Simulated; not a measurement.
**Collinear magnetic orders of BaMn2Bi2**

Does BaMn2Bi2 prefer parallel or opposed moments?

Main program and level: unnamed code; LDA; plane-wave spin-polarised DFT, collinear, default PAW files, self-consistent single point.

**1. Set-up**

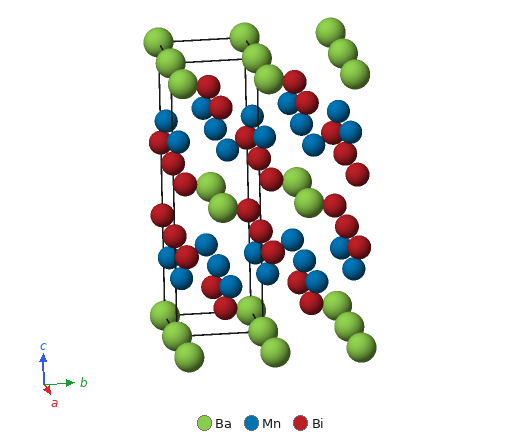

Start, viewed slightly off an axis; barium green, manganese blue, bismuth red. 2×2×1 cells are drawn. This picture shows the conventional cell, with its axes. Some periodic images of atoms are drawn too.

**2. Order 1, typed as ferro ++**

The first start has every moment pointing the same way.

Input file input.yaml:

```yaml
crystal:
  lattice:
    - [-2.2462852742, 2.2462852742, 7.2781801451]
    - [2.2462852742, -2.2462852742, 7.2781801451]
    - [2.2462852742, 2.2462852742, -7.2781801451]
  atoms:
    - { symbol: Ba, position: [0.0, 0.0, 0.0] }
    - { symbol: Mn, position: [0.25, 0.75, 0.5], spin: 3.5 }
    - { symbol: Mn, position: [0.75, 0.25, 0.5], spin: 3.5 }
    - { symbol: Bi, position: [0.366788, 0.366788, 0.0] }
    - { symbol: Bi, position: [0.633212, 0.633212, 0.0] }
magnetization:
  spin_polarized: true
kpoints:
  mp_grid: { grid: [12, 12, 12] }
hamiltonian:
  xc: lda
scf:
  occupations: { method: fermi_dirac, width: 0.1 }
  lower_state_search: "off"
checkpoint:
  write: ground.run
  compress: false
  write_wavefunctions: false
  write_every: 100000
```

Started as:

```sh
$ dft run input.yaml --threads 4 --pin off --max-ram 8192MiB --backend cpu --events-out ev --progress --plain --runs-dir out
```

Numbers of over 12 decimals in the logs are rounded to 6 here.

The log of the run:

```text
basis.fft_grid_basis auto: the FFT boxes are laid along the combinations [[1, 0, 1], [0, 1, 1], [0, 0, 1]] of the cell's own vectors, 4.493, 4.493 and 7.941 Å long. The dense box has 32×32×54 points. Along the cell's own vectors, as sized, it would have 54×54×54, 2.85 times as many. Of the 16 symmetry operations that the crystal satisfies within crystal.symmetry.tolerance (time reversal apart; of a slab, those that k [...]
Engine: dft, aarch64-unknown-linux-gnu
Pseudopotentials: kind: paw
Pseudopotential: Ba, paw, valence charge 10, recommended cutoff 420 eV (normal), Ba.paw
Pseudopotential: Mn, paw, valence charge 15, recommended cutoff 420 eV (normal), Mn.paw
Pseudopotential: Bi, paw, valence charge 15, recommended cutoff 420 eV (normal), Bi.paw
Functional definition: SPW92
  exchange = slater_x
  correlation = pw_c
Crystal: 5 atoms, lattice volume = 146.897 Å³
Basis set: ecut = 420 eV, 2873 PW (Γ), FFT grids on a1+a3, a2+a3, a3
Bands: 47, of which v1, the nominal top of the filled ones, is band 35 counted from 1 (34 counted from 0)
Symmetry: 16 space group operations
Space group: I4/mmm (ITA 139), of the structure as read, at distance tolerance 5.3e-5 Å
Magnetic group: BNS 139.531 (UNI 1191), of the structure as read, at distance tolerance 5.3e-5 Å
k-points: 163 of 1728
Non-local potential: Ba, projectors of the file, l = 0: 3, l = 1: 2, l = 2: 2, l = 3: 2
Non-local potential: Mn, projectors of the file, l = 0: 3, l = 1: 2, l = 2: 3, l = 3: 1
Non-local potential: Bi, projectors of the file, l = 0: 2, l = 1: 2, l = 2: 2, l = 3: 2
PAW form: soft (Blöchl's): semilocal exchange-correlation on the pseudo side does not see the compensation charge
PAW frozen core: Ba, regenerated for the run's functional, and the local potential with it (the file was generated under x = pbe(κ = 0.804, μ = 0.219515), c = pbe(β = 0.066725))
PAW frozen core: Mn, regenerated for the run's functional, and the local potential with it (the file was generated under x = pbe(κ = 0.804, μ = 0.219515), c = pbe(β = 0.066725))
PAW frozen core: Bi, regenerated for the run's functional, and the local potential with it (the file was generated under x = pbe(κ = 0.804, μ = 0.219515), c = pbe(β = 0.066725))
PAW one-centre angular grid: Ba, 194 points (default); XC on 64 Gauss nodes
PAW one-centre angular grid: Mn, 590 points (default); XC on 64 Gauss nodes
PAW one-centre angular grid: Bi, 590 points (default); XC on 64 Gauss nodes
Initial density: superposition of atomic densities (chi_scale 0.1, normalization cell, long waves kept (reshape's long-wave potential 0.02 eV rms))
Starting moments: Σ|m| = 7 μB on 2 of 5 sites
Initial wavefunctions: pseudopotential atomic-orbital guess
Functional: x = slater, c = lda
SCF iter   1: F=—  HF=-37636.078125 eV  |F-HF|=—  |Δ(HF+E_count)|=         —  Δρ=6.45e-2 (↑4.68e-2 ↓6.45e-2)  dr2=2.56e1  dr2_m=1.70e-1  M=5.683 μB ∫|m|=6.328 μB  β_m=0.30  ethr=3.10e-3  ⟨swp⟩=11.1  Hψ=77432  notcnv=0  defer=22
preconditioner: auto → Kerker (q_TF=auto, 2.411 Å⁻¹)  [metal: Δε(μ)=0.002 eV  Ē_g=13.209 eV  σ=0.100 eV  W_gap=0.01  n_scr=32 (ndim 8)  ℏωp=22.1 eV  f_vac=0.000  D(μ)=6.50/eV (n_scr^D=54)]
spin=Collinear: Kerker preconditioning applied to the charge; magnetization (m = ρ↑ − ρ↓) channel mixes plain (no charge-response kernel on spin).
SCF iter   2: F=—  HF=-37634.196953 eV  |F-HF|=—  |Δ(HF+E_count)|=    1.88e0  Δρ=3.58e-2 (↑1.83e-2 ↓3.58e-2)  dr2=5.70e0  dr2_m=1.96e-1  M=7.600 μB ∫|m|=7.944 μB  β_m=0.30  ethr=3.10e-3  ⟨swp⟩=4.0  Hψ=36534  notcnv=0  defer=438
Mixer restart at iter 2: flushing history
spin-set hold released at iteration 2 (the charge has settled, or the pull on large starting moments outlasts its swing): the magnetisation degrees of freedom join the quasi-Newton model from the next iteration; the mixer history was flushed
SCF iter   3: F=—  HF=-37633.623164 eV  |F-HF|=—  |Δ(HF+E_count)|=   5.74e-1  Δρ=1.67e-2 (↑1.67e-2 ↓9.47e-3)  dr2=1.18e0  dr2_m=1.12e-1  M=7.295 μB ∫|m|=7.687 μB  β_m=0.31  ethr=3.10e-3  ⟨swp⟩=3.8  Hψ=28544  notcnv=0  defer=99
SCF iter   4: F=—  HF=-37633.467566 eV  |F-HF|=—  |Δ(HF+E_count)|=   1.56e-1  Δρ=1.27e-2 (↑1.00e-2 ↓1.27e-2)  dr2=5.99e-1  dr2_m=1.20e-1  M=7.575 μB ∫|m|=7.929 μB  β_m=0.21  ethr=1.68e-3  ⟨swp⟩=2.5  Hψ=18698  notcnv=0  defer=103
SCF iter   5: F=—  HF=-37633.376978 eV  |F-HF|=—  |Δ(HF+E_count)|=   9.06e-2  Δρ=8.89e-3 (↑6.58e-3 ↓8.89e-3)  dr2=2.82e-1  dr2_m=5.94e-2  M=7.748 μB ∫|m|=8.083 μB  β_m=0.53  ethr=8.56e-4  ⟨swp⟩=3.2  Hψ=21902  notcnv=0  defer=186
SCF iter   6: F=—  HF=-37633.316979 eV  |F-HF|=—  |Δ(HF+E_count)|=   6.00e-2  Δρ=1.15e-3 (↑9.24e-4 ↓1.15e-3)  dr2=2.84e-2  dr2_m=7.14e-5  M=8.015 μB ∫|m|=8.326 μB  β_m=0.59  ethr=4.03e-4  ⟨swp⟩=4.1  Hψ=29391  notcnv=0  defer=196
SCF iter   7: F=—  HF=-37633.314375 eV  |F-HF|=—  |Δ(HF+E_count)|=   2.60e-3  Δρ=7.60e-4 (↑7.60e-4 ↓5.29e-4)  dr2=5.38e-3  dr2_m=3.28e-4  M=7.977 μB ∫|m|=8.291 μB  β_m=0.80  ethr=4.06e-5  ⟨swp⟩=1.8  Hψ=16590  notcnv=0  defer=196
SCF iter   8: F=—  HF=-37633.313782 eV  |F-HF|=—  |Δ(HF+E_count)|=   5.93e-4  Δρ=2.57e-4 (↑2.57e-4 ↓2.31e-4)  dr2=3.01e-4  dr2_m=5.54e-5  M=7.939 μB ∫|m|=8.257 μB  β_m=0.90  ethr=7.69e-6  ⟨swp⟩=1.5  Hψ=15926  notcnv=0  defer=196
SCF iter   9: F=—  HF=-37633.313768 eV  |F-HF|=—  |Δ(HF+E_count)|=   1.38e-5  Δρ=2.11e-4 (↑2.11e-4 ↓1.76e-4)  dr2=2.14e-4  dr2_m=1.05e-6  M=7.936 μB ∫|m|=8.254 μB  β_m=0.95  ethr=4.30e-7  ⟨swp⟩=2.0  Hψ=24856  notcnv=0  defer=197
SCF iter  10: F=—  HF=-37633.313744 eV  |F-HF|=—  |Δ(HF+E_count)|=   2.43e-5  Δρ=4.34e-5 (↑4.25e-5 ↓4.34e-5)  dr2=1.01e-5  dr2_m=9.07e-8  M=7.932 μB ∫|m|=8.251 μB  β_m=0.94  ethr=3.06e-7  ⟨swp⟩=2.0  Hψ=18152  notcnv=0  defer=197
SCF iter  11: F=—  HF=-37633.313745 eV  |F-HF|=—  |Δ(HF+E_count)|=   1.35e-6  Δρ=2.08e-5 (↑1.44e-5 ↓2.08e-5)  dr2=2.46e-6  dr2_m=2.39e-8  M=7.932 μB ∫|m|=8.251 μB  β_m=0.97  ethr=1.45e-8  ⟨swp⟩=2.2  Hψ=25615  notcnv=0  defer=193
SCF iter  12: F=-37633.313745 eV  HF=-37633.313745 eV  |F-HF|=1.12e-8  |Δ(HF+E_count)|=   1.44e-7  Δρ=2.39e-6 (↑2.39e-6 ↓2.15e-6)  dr2=2.06e-8  dr2_m=3.41e-9  M=7.932 μB ∫|m|=8.251 μB  ethr=1.43e-10  ⟨swp⟩=10.2  Hψ=71947  notcnv=0
SCF 1 converged in 12 iterations: F = -37633.313745 eV  dr2 = 2.06e-8
  greatest PAW one-centre occupation: 1.003 electrons in one spin orbital (limit 2), on the Mn atom at site 2 (counted from 0), in its partial waves of l = 1
SCF converged after 12 iterations
Magnetization: 7.9323 μB (38.9661 up, 31.0339 down)
Absolute magnetization: 8.2588 μB (∫|ρ↑−ρ↓|, with the PAW one-centre terms)
Spin contamination: 0.2654 ħ² per cell (⟨S²⟩ above its minimum at these occupations)
Per-site moments (μB) at R_I (Å): [(0.038682, 1.535234), (3.751530, 1.162037), (3.751530, 1.162037), (-0.042606, 1.162037), (-0.042606, 1.162037)]
Free energy (F): -37633.313745 eV
Harris-Foulkes:  -37633.313745 eV  (|F-HF|=1.12e-8)
Internal energy: -37633.145065 eV  (E = F + TS)
E sigma→0 (E₀):  -37633.229405 eV
Entropy (-TS):   -0.168679 eV (-33.736 meV/atom)
Fermi energy:    9.990882 eV
--- Per-component energies (eV) ---
  E_band       = -861.757620
  E_kinetic    = 1380.257703
  E_local      = -9573.487813  (includes V_loc(G=0)·N_el)
  E_nonlocal   = 1692.595700
  E_hartree    = 3789.601390
  E_xc         = -686.961096
  E_vxc        = -707.377387  (∫ρ·V_xc dr)
  E_paw        = -28260.843668  (= ΣΔE_a)
  E_vpaw       = -1232.940394  (= ΣTr[D̂ρ^β])
  E_aug_tail   = -0.001084  (compensation charges beyond the density's cutoff)
  E_ewald      = -5975.346849
  E_core_change = 1.040652  (= ΣΔE_core)
  E_smearing   = -0.168679  (= −TS)
  E_closure    = -0.000000  (closes the sum)
  Σ components = -37633.313745   (vs F -37633.313745, Δ=0.00e0)
```

Elapsed: 56 s, on 4 threads of Arm Neoverse V1, shared host; peak memory 1.6 GiB; 3.5 min of CPU time.

Site moment by atom:

```csv
atom,site moment (μB)
Ba1,0.04
Mn2,3.75
Mn3,3.75
Bi4,-0.04
Bi5,-0.04
```

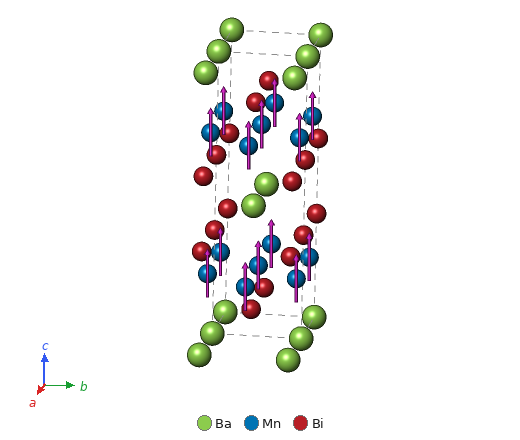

Site moment as arrows, the longest 3.75 μB. Up and down stand for the sign. Arrows give size and sign along the axis of quantisation, drawn up and down the page. 2×1×1 conventional cells are drawn. Some periodic images of atoms are drawn too.

The run ends ferromagnetic, with moments up to 3.75 μB.

**3. Start 2: antiferro +−**

Now an order with opposed moments, at the same cutoff and smearing.

input.yaml: that of step 2 with these lines changed.

```diff
@@ -8,3 +8,3 @@
     - { symbol: Mn, position: [0.25, 0.75, 0.5], spin: 3.5 }
-    - { symbol: Mn, position: [0.75, 0.25, 0.5], spin: 3.5 }
+    - { symbol: Mn, position: [0.75, 0.25, 0.5], spin: -3.5 }
     - { symbol: Bi, position: [0.366788, 0.366788, 0.0] }
```

The log of the run:

```text
[...]
Crystal: 5 atoms, lattice volume = 146.897 Å³
Basis set: ecut = 420 eV, 2873 PW (Γ), FFT grids on a1+a3, a2+a3, a3
Bands: 47, of which v1, the nominal top of the filled ones, is band 35 counted from 1 (34 counted from 0)
Symmetry: 8 space group operations
[...]
k-points: 163 of 1728 (time reversal used)
[...]
Starting moments: Σ|m| = 7 μB on 2 of 5 sites
Starting magnetic order: antiferromagnet; an inversion exchanges its spin sublattices: spin-degenerate at every k-point
[...]
SCF iter   1: F=—  HF=-37636.200709 eV  |F-HF|=—  |Δ(HF+E_count)|=         —  Δρ=5.40e-2 (↑5.40e-2 ↓5.40e-2)  dr2=2.38e1  dr2_m=1.06e-1  M=-0.000 μB ∫|m|=6.431 μB  β_m=0.30  ethr=3.10e-3  ⟨swp⟩=10.6  Hψ=77466  notcnv=0  defer=148
[...]
SCF iter  13: F=-37633.771945 eV  HF=-37633.771945 eV  |F-HF|=1.75e-8  |Δ(HF+E_count)|=   1.11e-7  Δρ=2.17e-6 (↑1.98e-6 ↓2.17e-6)  dr2=3.02e-8  dr2_m=7.89e-10  M=0.000 μB ∫|m|=8.266 μB  ethr=1.43e-10  ⟨swp⟩=9.8  Hψ=70980  notcnv=0
SCF 1 converged in 13 iterations: F = -37633.771945 eV  dr2 = 3.02e-8
[...]
SCF converged after 13 iterations
Magnetization: 0.0000 μB (35.0000 up, 35.0000 down)
Absolute magnetization: 8.2704 μB (∫|ρ↑−ρ↓|, with the PAW one-centre terms)
[...]
Per-site moments (μB) at R_I (Å): [(-4.2071803328432676e-7, 1.535234), (3.783324, 1.162037), (-3.783319, 1.162037), (-7.004383961870691e-7, 1.162037), (-7.004383964596368e-7, 1.162037)]
Free energy (F): -37633.771945 eV
[...]
Internal energy: -37633.735089 eV  (E = F + TS)
E sigma→0 (E₀):  -37633.753517 eV
Entropy (-TS):   -0.036856 eV (-7.371 meV/atom)
Fermi energy:    10.042286 eV
[...]
```

Wall time 93 s (4 threads); peak memory 1.7 GiB; 6.1 min of CPU time.

Site moment by atom:

```
atom  site moment (μB)
 Ba1              0.00
 Mn2              3.78
 Mn3             -3.78
 Bi4              0.00
 Bi5              0.00
```

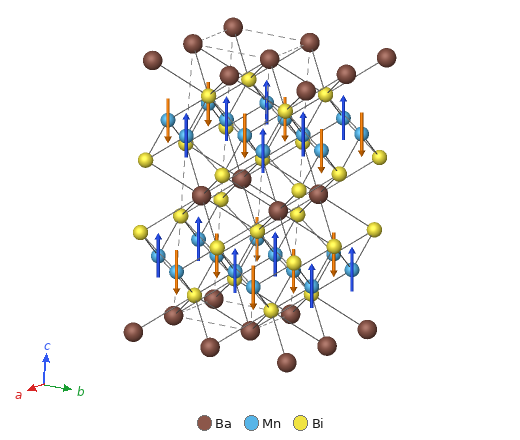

Site moment as arrows, the longest 3.78 μB. Up and down stand for the sign. Arrows give size and sign along the axis of quantisation, drawn up and down the page. The two directions have two colours. 2×2×1 conventional cells are drawn. Some periodic images of atoms are drawn too.

The run ends antiferromagnetic, with moments up to 3.78 μB, 91.6 meV an atom below the first run in free energy.

**4. Start 3: antiferro q=(0,0,1/2) +−+−**

Wavevectors q are in fractions of the reciprocal vectors of the first cell as typed.

The cell is doubled to 10 atoms to hold this order.

input.yaml, the sections that differ from step 3:

```yaml
crystal:
  lattice:
    - [-2.2462852742, 2.2462852742, 7.2781801451]
    - [2.2462852742, -2.2462852742, 7.2781801451]
    - [4.4925705484, 4.4925705484, -14.5563602902]
  atoms:
    - { symbol: Ba, position: [0.0, 0.0, 0.0] }
    - { symbol: Ba, position: [0.0, 0.0, 0.5] }
    - { symbol: Mn, position: [0.25, 0.75, 0.25], spin: 3.5 }
    - { symbol: Mn, position: [0.25, 0.75, 0.75], spin: -3.5 }
    - { symbol: Mn, position: [0.75, 0.25, 0.25], spin: 3.5 }
    - { symbol: Mn, position: [0.75, 0.25, 0.75], spin: -3.5 }
    - { symbol: Bi, position: [0.366788, 0.366788, 0.0] }
    - { symbol: Bi, position: [0.366788, 0.366788, 0.5] }
    - { symbol: Bi, position: [0.633212, 0.633212, 0.0] }
    - { symbol: Bi, position: [0.633212, 0.633212, 0.5] }
kpoints:
  mp_grid: { grid: [12, 12, 6] }
# magnetization, hamiltonian, scf, checkpoint: as in step 3
```

The log of the run:

```text
[...]
Crystal: 10 atoms, lattice volume = 293.794 Å³
Basis set: ecut = 420 eV, 5719 PW (Γ)
Bands: 93, of which v1, the nominal top of the filled ones, is band 70 counted from 1 (69 counted from 0)
[... 1 set-up line as in the run before ...]
[...]
k-points: 154 of 864
[...]
Starting moments: Σ|m| = 14 μB on 4 of 10 sites
[...]
Free energy (F): -75267.151263 eV
[...]
Internal energy: -75267.015363 eV  (E = F + TS)
E sigma→0 (E₀):  -75267.083313 eV
Entropy (-TS):   -0.135899 eV (-13.590 meV/atom)
Fermi energy:    9.965559 eV
[...]
[key lines of the parts left out:]
SCF converged after 15 iterations
Magnetization: 0.0000 μB (70.0000 up, 70.0000 down)
```

It took 2.6 min on 4 threads; peak memory 4.3 GiB.

Site moment by atom:

```csv
atom,site moment (μB)
Ba1,0.00
Ba2,0.00
Mn3,3.78
Mn4,-3.78
Mn5,3.78
Mn6,-3.78
Bi7,0.00
Bi8,0.00
Bi9,0.00
Bi10,0.00
```

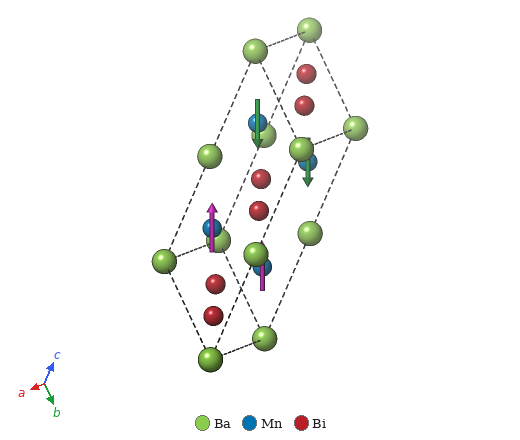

Site moment as arrows, the longest 3.78 μB. Up and down stand for the sign. Arrows give size and sign along the axis of quantisation, drawn up and down the page. The two directions have two colours. Some periodic images of atoms are drawn too.

The run ends antiferromagnetic, with moments up to 3.78 μB, 52.4 meV an atom below the first run in free energy.

**5. Run 4 (antiferro q=(0,1/2,0) +−+−)**

A self-consistent run from these starting moments shows which magnetic state they lead to.

This order needs a doubled cell of 10 atoms.

This run holds the same structure in another cell (b 7.941 → 15.883 Å, c 15.883 → 7.941 Å).

input.yaml, the sections that differ from step 4:

```yaml
crystal:
  lattice:
    - [-2.2462852742, 2.2462852742, 7.2781801451]
    - [4.4925705484, -4.4925705484, 14.5563602902]
    - [2.2462852742, 2.2462852742, -7.2781801451]
  atoms:
    - { symbol: Ba, position: [0.0, 0.0, 0.0] }
    - { symbol: Ba, position: [0.0, 0.5, 0.0] }
    - { symbol: Mn, position: [0.25, 0.375, 0.5], spin: 3.5 }
    - { symbol: Mn, position: [0.25, 0.875, 0.5], spin: -3.5 }
    - { symbol: Mn, position: [0.75, 0.125, 0.5], spin: 3.5 }
    - { symbol: Mn, position: [0.75, 0.625, 0.5], spin: -3.5 }
    - { symbol: Bi, position: [0.366788, 0.183394, 0.0] }
    - { symbol: Bi, position: [0.366788, 0.683394, 0.0] }
    - { symbol: Bi, position: [0.633212, 0.316606, 0.0] }
    - { symbol: Bi, position: [0.633212, 0.816606, 0.0] }
kpoints:
  mp_grid: { grid: [12, 6, 12] }
# magnetization, hamiltonian, scf, checkpoint: as in step 4
```

The log of the run:

```text
[...]
Crystal: 10 atoms, lattice volume = 293.794 Å³
Basis set: ecut = 420 eV, 5729 PW (Γ), FFT grids on a1+a3, a2+2a3, a3
Bands: 93, of which v1, the nominal top of the filled ones, is band 70 counted from 1 (69 counted from 0)
Symmetry: 4 space group operations
[...]
k-points: 242 of 864
[...]
Starting moments: Σ|m| = 14 μB on 4 of 10 sites
[...]
Free energy (F): -75267.092547 eV
[...]
Internal energy: -75266.884714 eV  (E = F + TS)
E sigma→0 (E₀):  -75266.988631 eV
Entropy (-TS):   -0.207832 eV (-20.783 meV/atom)
Fermi energy:    9.997600 eV
[...]
[key lines of the parts left out:]
SCF converged after 12 iterations
Magnetization: 0.0000 μB (70.0000 up, 70.0000 down)
```

Elapsed: 2.6 min, on 4 threads; peak memory 6.1 GiB; 10 min of CPU time.

The run ends antiferromagnetic, with moments up to 3.76 μB, 46.5 meV an atom below the first run in free energy.

**6. Ranking**

Lowest of the starts tried; no proof of the ground state. Ranking, by row:

```csv
typed order,final state,order kept,energy over the lowest (meV an atom),energy (meV a magnetic atom),largest moment (μB),net moment (μB a cell),atoms
antiferro +-,antiferromagnetic,yes,0,0,3.783,0,5
"antiferro q=(0,0,1/2) +-+-",antiferromagnetic,yes,39.26,98.16,3.779,0,10
"antiferro q=(0,1/2,0) +-+-",antiferromagnetic,yes,45.13,112.8,3.759,0,10
ferro ++,ferromagnetic,yes,91.64,229.1,3.752,7.932,5
```

**7. Summary of results**

* lowest state found: antiferromagnetic (typed antiferro +−)
* largest site moment in that state: 3.78 μB
* net moment a cell in that state: 0 μB
* next state: antiferromagnetic, 98.2 meV a magnetic atom higher

What this shows: Of the runs that finished, the antiferromagnetic state from the start «antiferro +−» lies lowest, with moments up to 3.78 μB, 98 meV a magnetic atom below the next, another antiferromagnetic state. The moments on Mn change by no more than 1 % between the orders, so they keep their size.

What this leaves open: Only free energies at a smearing of 0.1 eV are compared; with states at the Fermi level the differences shift at zero width. Only 4 distinct end states were reached, which is no proof of the ground state: further patterns and wavevectors are not in the ranking. The cell is a computed entry of a database, at its computed volume; whether it is the phase that this substance takes at low temperature was not checked, so the results belong to this structure alone. The program's own search for lower states was off in the run that this rests on.

[Logs and program files are shortened in this print: banners, set-up blocks, solver, clock and traceback lines can be left out without a mark of their own.]

[Logs are printed without paths, hosts, clocks, repeated set-up lines and the standing remarks that a program may print on its own settings, such as how far it seeks lower states.]

[Hosts, paths, dates, database ids (printed as entryN), source tags and the programs' standing remarks are cut or masked in the printed files.]

[Where a cell is said to come from a database of computed structures, the database is the Materials Project.]
